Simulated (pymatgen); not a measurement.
# Diffraction lines of Sr₃CrN₃

Sr₃CrN₃ in the hexagonal space group P6₃/m; a = 7.787 Å and c = 5.230 Å (computed by DFT). What is shown is a simulation from the crystal structure: Cu Kα₁ radiation (1.5406 Å), from 5° to 55°, kinematic theory, B factors of 1.0 to 1.7 Å². Lines under 1 % of the strongest are left out.

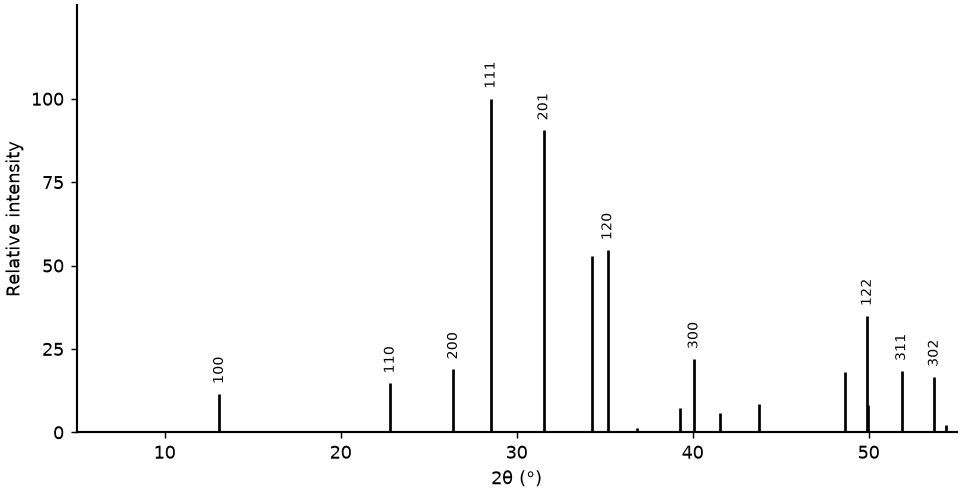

The strongest line is (111) at 2θ = 28.56°, which by Bragg's law belongs to a spacing of 3.123 Å. The next strongest, (201) at 31.55°, reaches 91 % of it. The first line, (100) at 13.12°, comes from the widest-spaced planes that reflect noticeably, 6.743 Å apart.

Measured cost: 1.3 s on 1 thread of Arm Neoverse V2, shared host (pymatgen, X-ray powder pattern, Sr3CrN3).
